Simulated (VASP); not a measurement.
Si

```
Si
1.0
     3.25685   -0.00311   -2.31553
    -0.00764    3.37442   -0.00553
     0.09856   -0.00453    2.43576
Si
2
Direct
  0.00000 0.00000 0.00000
  0.50000 0.50000 0.00000
```

Space group P-1; a structure from a database of computed crystals, not necessarily the ambient phase; changed on purpose from its base cell (strain = -0.01; cell sheared at random, sigma 0.06, atoms nudged by 0.01 A); computed pressure about 7 GPa in this cell.

The calculation used VASP, Kohn-Sham DFT of a periodic cell, PBE, VASP PAW PBE potentials, recommended.

Core electrons are frozen (PAW), and the valence fields are smoothed inside the atomic spheres.

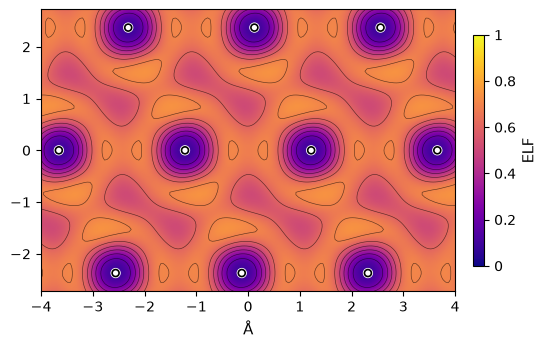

Figure 1. ELF on the (11̄0) plane of the standardised cell. Circles mark the nuclei in the plane (Si).

Interpret the plot.

Answer. The section cuts through Si sites. Si–Si (2.44 Å): the ELF peaks at about 0.70 between the atoms.

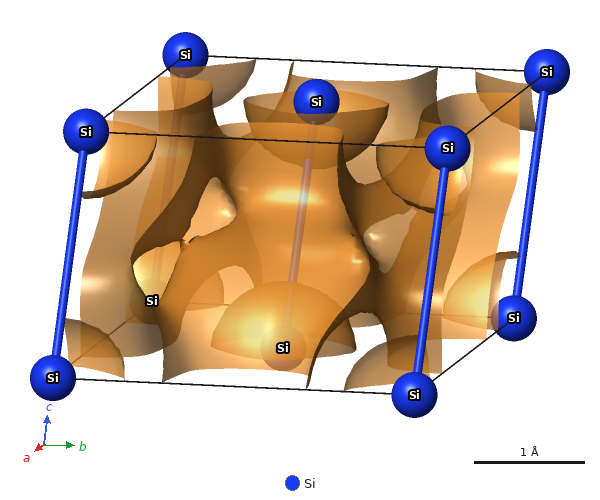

Figure 2. Isosurface of the ELF at 0.55 (orange), seen slightly off an axis. Only the valence region is drawn (cores and ρ < 0.01 e/Å³ removed). Sticks mark near contacts.

Identify the bonds, lone pairs and shells in this picture.

Answer. The ELF exceeds this value in one network that runs through the whole crystal, counted in one cell of 2 atoms. Regions shared between cells count once. There are no localised bonds or lone pairs at this value.

Time and hardware: the PBE single point behind this took 18 s of wall time on one MPI rank of Intel Xeon 6975P-C (Granite Rapids). The command was `mpirun -np 1 vasp_std > vasp.out`. The host was shared with other jobs.
